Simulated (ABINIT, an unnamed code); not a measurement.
# Ba2H6Ru (Fm-3m): bands and cutoff in G0W0 with ABINIT

Wanted: a converged G0W0 gap of Ba2H6Ru (Fm-3m), or an estimate of the limit.

Method: LDA and many-body steps on it, plane waves, in ABINIT 10.8.3.

## (1) The starting structure

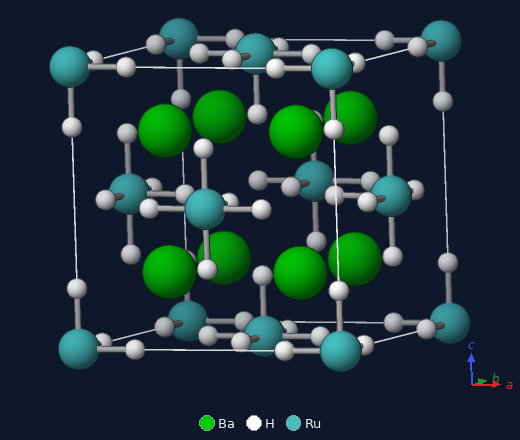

Start, viewed slightly off an axis; barium green, hydrogen white, ruthenium teal. This picture shows the conventional cell, with its axes. Some periodic images of atoms are drawn too.

The cell and positions are those that the Materials Project relaxed with its own functionals (PBE, PBE+U or r2SCAN), kept fixed. Spin-orbit coupling is left out unless a step names it.

## (2) Empty states on the mesh, 2×2×2 mesh, 256 bands

This step: ABINIT 10.8.3; DFT, LDA, plane waves, norm-conserving pseudopotentials.

The sums over transitions need many empty states on a uniform mesh; this step solves for them.

run.abi

```
acell 3*1.0 Angstrom
rprim 
  -0.000000000000 4.033653720000 4.033653720000
  4.033653720000 0.000000000000 4.033653720000
  4.033653720000 4.033653720000 0.000000000000
ntypat 3
znucl 56 1 44
natom 9
typat 1 1 2 2 2 2 2 2 3
xred 
  0.750000000000 0.750000000000 0.750000000000
  0.250000000000 0.250000000000 0.250000000000
  0.785767060000 0.785767060000 0.214232940000
  0.214232940000 0.785767060000 0.214232940000
  0.785767060000 0.214232940000 0.214232940000
  0.214232940000 0.214232940000 0.785767060000
  0.785767060000 0.214232940000 0.785767060000
  0.214232940000 0.785767060000 0.785767060000
  0.000000000000 0.000000000000 0.000000000000
pp_dirpath "pseudos"
pseudos "Ba.upf, H.upf, Ru.upf"
ecut 40
ngkpt 2 2 2
nshiftk 1
shiftk 0 0 0
kptopt 1
chksymbreak 0
iscf -2
irdden 1
istwfk *1
nband 256
nbdbuf 22
tolwfr 1e-09
nstep 60
prtvol 0
indata_prefix "in"
outdata_prefix "out"
tmpdata_prefix "tmp"
```

Started as:

```console
> OMP_NUM_THREADS=1 mpirun -n 3 abinit run.abi > log
```

Numbers of over 12 decimals in the logs are rounded to 6 here.

Output:

```text
.Version 10.8.3 of ABINIT. v10.8.2 released Aug 2026.

 Symmetries : space group Fm -3 m (#225); Bravais cF (face-center cubic)
[... echo of the input left out ...]
== DATASET  1 ==================================================================
-   mpi_nproc: 3, omp_nthreads: 1 (-1 if OMP is not activated)

--- !DatasetInfo
iteration_state: {dtset: 1, }
dimensions: {natom: 9, nkpt: 3, mband: 256, nsppol: 1, nspinor: 1, nspden: 1, mpw: 10777, }
cutoff_energies: {ecut:  40.0, pawecutdg:  -1.0, }
[...]
2.88775    2.88776    2.88777    2.90301    2.90303    2.90325    2.90466    2.90473
   2.90485    2.92077    2.92101    2.92125    2.92636    2.93044    2.93448    2.93884
 prteigrs : prtvol=0 or 1, do not print more k-points.

== END DATASET(S) ==============================================================
================================================================================

 -outvars: echo values of variables after computation  --------
            nband         256
             nkpt           3
          spgroup         225
 [... the other variables as echoed above ...]

 Calculation completed.
```

Elapsed: 2.1 min, on 3 MPI ranks of Intel Xeon 6975P-C (Granite Rapids), shared host; peak memory 0.41 GiB.

Numbers from this step:

```yaml
gap: 1.676 eV
k_of_the_valence_top: 0, 0, 0
k_of_the_conduction_bottom: 0.5, 0.5, 0
least_direct_gap: 1.908 eV
k_points_computed: 3
lowest_point_of_the_top_converged_band_above_the_valence_top: 71.2802 eV
```

On this mesh the gap is 1.676 eV.

The density comes from a self-consistent run that is not shown.

## (3) Screening, 2×2×2 mesh, 47 bands, screening to 62.6 eV

The RPA dielectric matrix is built and inverted for each q.

This step: RPA screening on LDA, plane waves, norm-conserving pseudopotentials.

run.abi: that of step 2 with these lines changed.

```diff
@@ -27,10 +27,11 @@
 chksymbreak 0
-iscf -2
-irdden 1
 istwfk *1
-nband 256
-nbdbuf 22
-tolwfr 1e-09
-nstep 60
-prtvol 0
+occopt 1
+irdwfk 1
+optdriver 3
+nband 47
+ecuteps 2.3
+inclvkb 2
+awtr 1
+symchi 1
 indata_prefix "in"
```

Started as:

```console
> OMP_NUM_THREADS=1 mpirun -n 4 abinit run.abi > log
```

Output:

```text
.Version 10.8.3 of ABINIT. v10.8.2 released Aug 2026.

 Symmetries : space group Fm -3 m (#225); Bravais cF (face-center cubic)
[... echo of the input left out ...]
== DATASET  1 ==================================================================
-   mpi_nproc: 4, omp_nthreads: 1 (-1 if OMP is not activated)

--- !DatasetInfo
iteration_state: {dtset: 1, }
dimensions: {natom: 9, nkpt: 3, mband: 47, nsppol: 1, nspinor: 1, nspden: 1, mpw: 10777, }
cutoff_energies: {ecut:  40.0, pawecutdg:  -1.0, }
electrons: {nelect:   4.20000000E+01, charge:   0.00000000E+00, occopt:   1.00000000E+00, tsmear:   1.00000000E-02, }

 SCREENING: Calculation of the susceptibility and dielectric matrices

 Based on a program developped by R.W. Godby, V. Olevano, G. Onida, and L. Reining.
 Incorporated in ABINIT by V. Olevano, G.-M. Rignanese, and M. Torrent.
.Using double precision arithmetic ; gwpc =  8

[... cell and pseudopotentials left out ...]
--------------------------------------------------------------------------------

 ==== K-mesh for the wavefunctions ====
 Number of points in the irreducible wedge :     3
[... list of points left out ...]
 Together with 48 symmetry operations and time-reversal symmetry
 yields     8 points in the full Brillouin Zone.

 ==== Q-mesh for the screening function ====
 Number of points in the irreducible wedge :     3
[... list of points left out ...]
 Together with 48 symmetry operations and time-reversal symmetry
 yields     8 points in the full Brillouin Zone.

 setmesh: FFT mesh size selected  =    40x   40x   40
          total number of points  =        64000

 vcoul_init : cutoff-mode = AUXILIARY_FUNCTION
 q-points for optical limit:   1
     1)      0.000010    0.000020    0.000030

- screening: taking advantage of time-reversal symmetry
- Maximum band index for partially occupied states nbvw = 21
- Remaining bands to be divided among processors   nbcw = 26
- Number of bands treated by each node ~6

 Number of electrons calculated from density =   42.0000; Expected =   42.0000
 average of density, n =  0.047416
 r_s =    1.7139
 omega_plasma =   21.0048 [eV]

 calculating chi0 at frequencies [eV] :
  1    0.000000E+00    0.000000E+00
  2    0.000000E+00    2.100482E+01

--------------------------------------------------------------------------------
  q-point number  1        q = ( 0.000000, 0.000000, 0.000000) [r.l.u.]
--------------------------------------------------------------------------------
[... chi0 elements left out ...]
 For q-point:  0.000010 0.000020 0.000030
  dielectric constant =   4.6298
  dielectric constant without local fields =   5.6157

  Average fulfillment of the sum rule on Im[epsilon] for q-point    1 :     33.75  [%]
[... wings left out ...]
  q-point number  2        q = ( 0.500000, 0.000000, 0.000000) [r.l.u.]
--------------------------------------------------------------------------------
[... chi0 elements left out ...]
  Average fulfillment of the sum rule on Im[epsilon] for q-point    2 :     47.52  [%]

 [... 1 further q-points ...]
```

It took 7.5 s on 4 MPI ranks; peak memory 1.1 GiB.

This step gave:

```
ε∞ with local fields, on this mesh, along the program's q direction : 4.630
the same without local fields                                       : 5.616
plasma frequency                                                    : 21.00 eV
plane waves in the screening matrix                                 : 169
```

Local fields lower ε∞ by 18 %. On a Γ-centred mesh this coarse the value itself is usually too large, while a short band sum pulls it down.

## (4) 47 bands, 62.6 eV

The self-energy is evaluated for the states that the input lists, and the levels follow from it, in one-shot runs by the linearised quasiparticle equation.

This step: G0W0 on LDA, plane waves, norm-conserving pseudopotentials.

run.abi: that of step 3 with these lines changed.

```diff
@@ -30,8 +30,17 @@
 irdwfk 1
-optdriver 3
+optdriver 4
 nband 47
+gwcalctyp 0
+ecutsigx 40
+symsigma 1
+nkptgw 2
+kptgw 
+  0.0000000000 0.0000000000 0.0000000000
+  0.5000000000 0.5000000000 0.0000000000
+bdgw 
+  19 23
+  20 23
 ecuteps 2.3
-inclvkb 2
-awtr 1
-symchi 1
+irdscr 1
+ppmodel 1
 indata_prefix "in"
```

Output:

```text
.Version 10.8.3 of ABINIT. v10.8.2 released Aug 2026.

 Symmetries : space group Fm -3 m (#225); Bravais cF (face-center cubic)
[... echo of the input left out ...]
== DATASET  1 ==================================================================
-   mpi_nproc: 4, omp_nthreads: 1 (-1 if OMP is not activated)

--- !DatasetInfo
iteration_state: {dtset: 1, }
dimensions: {natom: 9, nkpt: 3, mband: 47, nsppol: 1, nspinor: 1, nspden: 1, mpw: 10777, }
cutoff_energies: {ecut:  40.0, pawecutdg:  -1.0, }
electrons: {nelect:   4.20000000E+01, charge:   0.00000000E+00, occopt:   1.00000000E+00, tsmear:   1.00000000E-02, }

 SIGMA: Calculation of the GW corrections

 Based on a program developped by R.W. Godby, V. Olevano, G. Onida, and L. Reining.
 Incorporated in ABINIT by V. Olevano, G.-M. Rignanese, and M. Torrent.
.Using double precision arithmetic ; gwpc =  8

[... cell and pseudopotentials left out ...]
--------------------------------------------------------------------------------

 ==== K-mesh for the wavefunctions ====
 Number of points in the irreducible wedge :     3
[... list of points left out ...]
 Together with 48 symmetry operations and time-reversal symmetry
 yields     8 points in the full Brillouin Zone.

 ==== Q-mesh for screening function ====
 Number of points in the irreducible wedge :     3
[... list of points left out ...]
 Together with 48 symmetry operations and time-reversal symmetry
 yields     8 points in the full Brillouin Zone.

 vcoul_init : cutoff-mode = AUXILIARY_FUNCTION
 q-points for optical limit:   1
     1)      0.000010    0.000020    0.000030
 setmesh: FFT mesh size selected  =    64x   64x   64
          total number of points  =       262144

 Number of electrons calculated from density =   42.0000; Expected =   42.0000
 average of density, n =  0.047416
 r_s =    1.7139
 omega_plasma =   21.0048 [eV]

 === KS Band Gaps ===
  >>>> For spin  1
   Minimum direct gap =   1.9080 [eV], located at k-point      :   0.5000  0.5000  0.0000
   Fundamental gap    =   1.6761 [eV], Top of valence bands at :   0.0000  0.0000  0.0000
                                       Bottom of conduction at :   0.5000  0.5000  0.0000
 SIGMA fundamental parameters:
 PLASMON POLE MODEL  1
 number of plane-waves for SigmaX                10777
 number of plane-waves for SigmaC and W            169
 number of plane-waves for wavefunctions         10777
 number of bands                                    47
 number of independent spin polarizations            1
 number of spinorial components                      1
 number of k-points in IBZ                           3
 number of q-points in IBZ                           3
 number of symmetry operations                      48
 number of k-points in BZ                            8
 number of q-points in BZ                            8
 number of frequencies for dSigma/dE                 9
 frequency step for dSigma/dE [eV]                0.25
 number of omega for Sigma on real axis              0
 max omega for Sigma on real axis  [eV]           0.00
 zcut for avoiding poles [eV]                     0.10

 EPSILON^-1 parameters (SCR file):
 dimension of the eps^-1 matrix on file            169
 dimension of the eps^-1 matrix used               169
 number of plane-waves for wavefunctions         10777
 number of bands                                    47
 number of q-points in IBZ                           3
 number of frequencies                               2
 number of real frequencies                          1
 number of imag frequencies                          1

 matrix elements of self-energy operator (all in [eV])

 Perturbative Calculation

--- !SelfEnergy_ee
iteration_state: {dtset: 1, }
kpoint     : [   0.000,    0.000,    0.000, ]
spin       : 1
KS_gap     :    2.653
QP_gap     :    3.909
Delta_QP_KS:    1.257
data: !SigmaeeData |
     Band     E0 <VxcDFT>   SigX SigC(E0)      Z dSigC/dE  Sig(E)    E-E0       E
       19   4.457 -18.832 -22.132   4.348   0.765  -0.306 -18.029   0.803   5.259
       20   4.457 -18.832 -22.132   4.348   0.765  -0.306 -18.029   0.803   5.259
       21   4.457 -18.832 -22.132   4.348   0.765  -0.306 -18.029   0.803   5.259
       22   7.109 -13.033  -7.764  -2.764   0.822  -0.217 -10.974   2.059   9.168
       23   7.109 -13.033  -7.764  -2.764   0.822  -0.217 -10.974   2.059   9.168

--- !SelfEnergy_ee
iteration_state: {dtset: 1, }
kpoint     : [   0.500,    0.500,    0.000, ]
spin       : 1
KS_gap     :    1.908
QP_gap     :    2.822
Delta_QP_KS:    0.914
data: !SigmaeeData |
     Band     E0 <VxcDFT>   SigX SigC(E0)      Z dSigC/dE  Sig(E)    E-E0       E
       20   4.225 -18.135 -21.382   4.258   0.766  -0.306 -17.360   0.774   4.999
       21   4.225 -18.135 -21.382   4.258   0.766  -0.306 -17.360   0.774   4.999
       22   6.133 -12.695  -8.180  -2.462   0.822  -0.217 -11.007   1.688   7.821
       23   6.782  -9.396  -4.515  -2.677   0.845  -0.184  -7.534   1.862   8.644

== END DATASET(S) ==============================================================
================================================================================

 -outvars: echo values of variables after computation  --------
           etotal      0.0000000000E+00
            nband          47
             nkpt           3
          spgroup         225
 [... the other variables as echoed above ...]

 Calculation completed.
```

It took 4.2 s on 4 MPI ranks; peak memory 1.3 GiB; 16 s of CPU time.

This step gave:

- G0W0 gap on the points computed: 2.562 eV
- starting gap on the mesh: 1.676 eV
- k of the valence top: 0, 0, 0
- k of the conduction bottom: 0.5, 0.5, 0
- Z at the valence top: 0.765
- Z at the conduction bottom: 0.822
- least direct G0W0 gap on the computed points: 2.822 eV

The gap on the mesh goes from 1.68 eV to 2.56 eV, a correction of +0.89 eV.

## (5) Screening, 2×2×2 mesh, 107 bands, screening to 114.3 eV

This step: RPA screening on LDA, plane waves, norm-conserving pseudopotentials.

run.abi: that of step 4 with these lines changed.

```diff
@@ -30,17 +30,8 @@
 irdwfk 1
-optdriver 4
-nband 47
-gwcalctyp 0
-ecutsigx 40
-symsigma 1
-nkptgw 2
-kptgw 
-  0.0000000000 0.0000000000 0.0000000000
-  0.5000000000 0.5000000000 0.0000000000
-bdgw 
-  19 23
-  20 23
-ecuteps 2.3
-irdscr 1
-ppmodel 1
+optdriver 3
+nband 107
+ecuteps 4.2
+inclvkb 2
+awtr 1
+symchi 1
 indata_prefix "in"
```

Output:

```text
.Version 10.8.3 of ABINIT. v10.8.2 released Aug 2026.

 Symmetries : space group Fm -3 m (#225); Bravais cF (face-center cubic)
[... echo of the input left out ...]
== DATASET  1 ==================================================================
-   mpi_nproc: 4, omp_nthreads: 1 (-1 if OMP is not activated)

--- !DatasetInfo
iteration_state: {dtset: 1, }
dimensions: {natom: 9, nkpt: 3, mband: 107, nsppol: 1, nspinor: 1, nspden: 1, mpw: 10777, }
cutoff_energies: {ecut:  40.0, pawecutdg:  -1.0, }
electrons: {nelect:   4.20000000E+01, charge:   0.00000000E+00, occopt:   1.00000000E+00, tsmear:   1.00000000E-02, }

 SCREENING: Calculation of the susceptibility and dielectric matrices

 Based on a program developped by R.W. Godby, V. Olevano, G. Onida, and L. Reining.
 Incorporated in ABINIT by V. Olevano, G.-M. Rignanese, and M. Torrent.
.Using double precision arithmetic ; gwpc =  8

[... cell and pseudopotentials left out ...]
--------------------------------------------------------------------------------

 ==== K-mesh for the wavefunctions ====
 Number of points in the irreducible wedge :     3
[... list of points left out ...]
 Together with 48 symmetry operations and time-reversal symmetry
 yields     8 points in the full Brillouin Zone.

 ==== Q-mesh for the screening function ====
 Number of points in the irreducible wedge :     3
[... list of points left out ...]
 Together with 48 symmetry operations and time-reversal symmetry
 yields     8 points in the full Brillouin Zone.

 setmesh: FFT mesh size selected  =    45x   45x   45
          total number of points  =        91125

 vcoul_init : cutoff-mode = AUXILIARY_FUNCTION
 q-points for optical limit:   1
     1)      0.000010    0.000020    0.000030

- screening: taking advantage of time-reversal symmetry
- Maximum band index for partially occupied states nbvw = 21
- Remaining bands to be divided among processors   nbcw = 86
- Number of bands treated by each node ~21

 Number of electrons calculated from density =   42.0000; Expected =   42.0000
 average of density, n =  0.047416
 r_s =    1.7139
 omega_plasma =   21.0048 [eV]

 calculating chi0 at frequencies [eV] :
  1    0.000000E+00    0.000000E+00
  2    0.000000E+00    2.100482E+01

--------------------------------------------------------------------------------
  q-point number  1        q = ( 0.000000, 0.000000, 0.000000) [r.l.u.]
--------------------------------------------------------------------------------
[... chi0 elements left out ...]
 For q-point:  0.000010 0.000020 0.000030
  dielectric constant =   4.6590
  dielectric constant without local fields =   5.7115

  Average fulfillment of the sum rule on Im[epsilon] for q-point    1 :     65.27  [%]
[... wings left out ...]
  q-point number  2        q = ( 0.500000, 0.000000, 0.000000) [r.l.u.]
--------------------------------------------------------------------------------
[... chi0 elements left out ...]
  Average fulfillment of the sum rule on Im[epsilon] for q-point    2 :     72.96  [%]

 [... 1 further q-points ...]
```

The job ended after 19 s (4 MPI ranks; peak memory 1.6 GiB; 74 s of CPU time).

This step gave:

```yaml
eps_infinity_with_local_fields_on_this_mesh_along_the_program_s_q_direction: 4.659
the_same_without_local_fields: 5.712
plasma_frequency: 21.00 eV
plane_waves_in_the_screening_matrix: 339
```

(Part 1 of 2 ends here.)

[Paths, hosts, dates, memory and timing lines, banners, echoed tables and standing remarks are left out of the program output.]

[Logs are printed without paths, hosts, clocks, repeated set-up lines and the standing remarks that a program may print on its own settings, such as how far it seeks lower states.]

[Runs of the session that timed out or met a known fault of the program may be left out.]

[Hosts, paths, dates, database ids (printed as entryN), source tags and the programs' standing remarks are cut or masked in the printed files.]

[G0W0 gaps are taken among the corrected bands and points alone; a level outside them can change the order at an edge.]

[Where the unnamed code stands beside ABINIT at settings called matched, ABINIT's density can come from a denser mesh and the files from another edition; pairs whose starting gaps differed by over 0.03 eV were left out, so agreement reads better than it is.]
